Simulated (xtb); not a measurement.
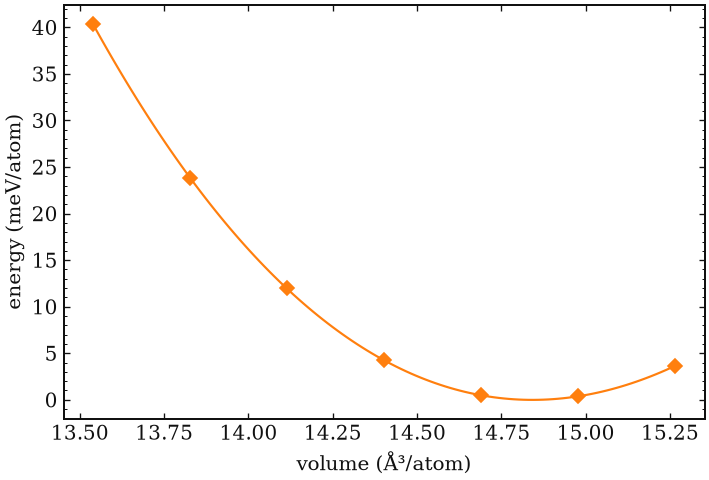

The figure shows the energy against volume for SiO₂, space group P4_12_12 (No. 92).

Starting cell:
```
Si O
1.0
     4.98200    0.00000    0.00000
     0.00000    4.98200    0.00000
     0.00000    0.00000    6.96300
Si O
4 8
Cartesian
  3.9805 1.0015 5.2222
  3.4925 3.4925 3.4815
  1.0015 3.9805 1.7408
  1.4895 1.4895 0.0000
  0.5155 1.1951 5.7227
  1.2959 3.0065 0.5004
  4.4665 3.7869 2.2412
  3.6861 1.9755 3.9819
  3.0065 1.2959 6.4626
  3.7869 4.4665 4.7218
  1.9755 3.6861 2.9811
  1.1951 0.5155 1.2403
```

Computed with xtb 6.7.1: interatomic potential or force field; energies at scaled volumes of the given cell, shape and fractions fixed, counted from the fit's minimum, third-order Birch-Murnaghan fit.

```tsv
setting	value
method	GFN-FF
potentials	GFN FF
```

> What equilibrium volume and bulk modulus follow from the curve?

A third-order Birch–Murnaghan fit gives V0 = 14.84 Å³/atom, B0 = 101 GPa.

Keep in mind: periodic GFN-FF energy per atom depends on the supercell; shape and atomic fractions are frozen while scaling, which makes layered, chain and framework solids too stiff.

Time and hardware: the xtb run behind this needed 0.88 s on one thread of Arm Neoverse N1. Launch command: `xtb POSCAR --gfnff --grad`. The host was shared, so the time is rough.
